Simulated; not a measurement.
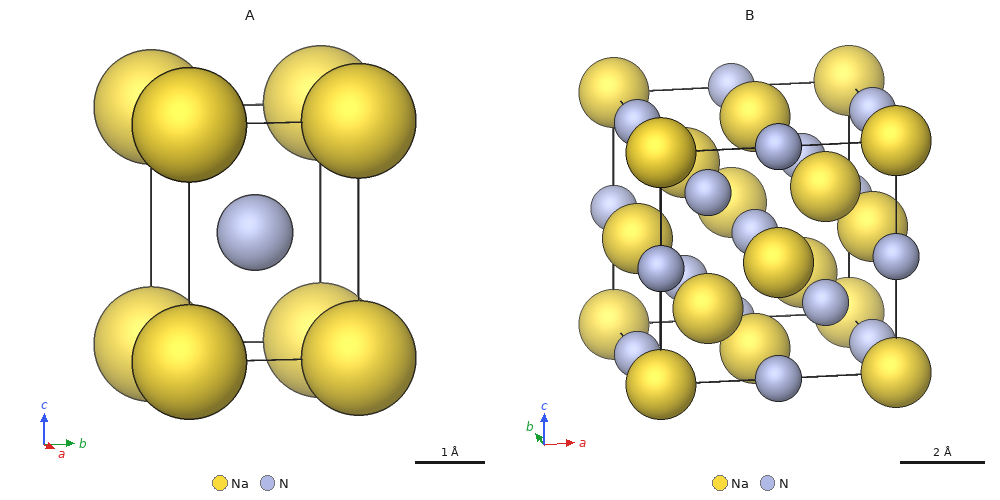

Two structures of NaN, each relaxed to rest (conventional cells in solid outline, small ones repeated, not to one scale). Method: DFT PBE, scalar-relativistic, plane waves, PAW, without spin polarisation.

What are the two structures?

A: CuAu (L1₀) type, P4/mmm. B: 16 atoms a cell on a face-centred cubic lattice, Fd-3m.

Which form lies lower?

A is lower, by 134 meV/atom at this level of theory (energies at zero smearing). Volumes: A 11.2, B 11.8 Å³/atom.

One or both may be structure types tried for this composition rather than known phases.

Timing: of two timed runs behind this (PBE cell relaxation; inputs of 2 to 4 atoms), the shorter took 20 s of wall time and the longer 55 s, on one thread of Arm Neoverse V1. The hosts were shared, and the program was a development build.
